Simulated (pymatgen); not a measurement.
# Two forms of NaCaAlSi₂O₇ told apart by their powder lines

NaCaAlSi₂O₇ is shown here in two structures: orthorhombic Cmm2 with a = 10.886 Å, b = 10.917 Å and c = 5.108 Å, and tetragonal P4̄2₁m with a = 7.759 Å and c = 12.720 Å; both cells were computed by DFT. Both patterns are computed, not measured: kinematic X-ray intensities for Fe Kα radiation (1.9373 Å) from 2° to 40°, with the atoms at rest and neutral spherical atoms. Lines under 1 % of the strongest are left out.

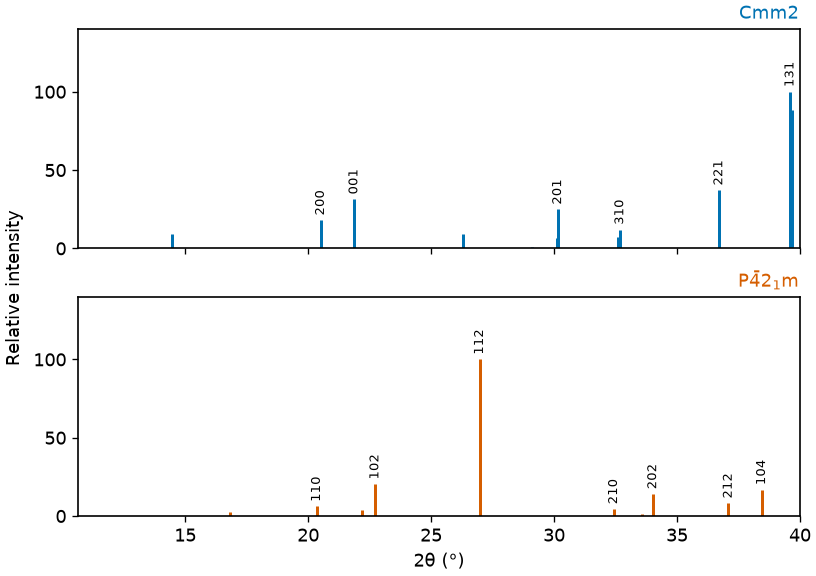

A line at 39.60° (100 %) points to Cmm2: P4̄2₁m has none within 0.6° of it. A line at 26.97° (100 %) points to P4̄2₁m: Cmm2 has none within 0.6° of it. The Cmm2 form takes 12.6 Å³ an atom, the P4̄2₁m form 16.0 Å³. The simulation doesn't tell which of the two is stable.

Wall times of the underlying runs (pymatgen, X-ray powder pattern, NaCaAlSi2O7): 2 runs, 1.4 s each, on 1 thread of Arm Neoverse V2, shared host.
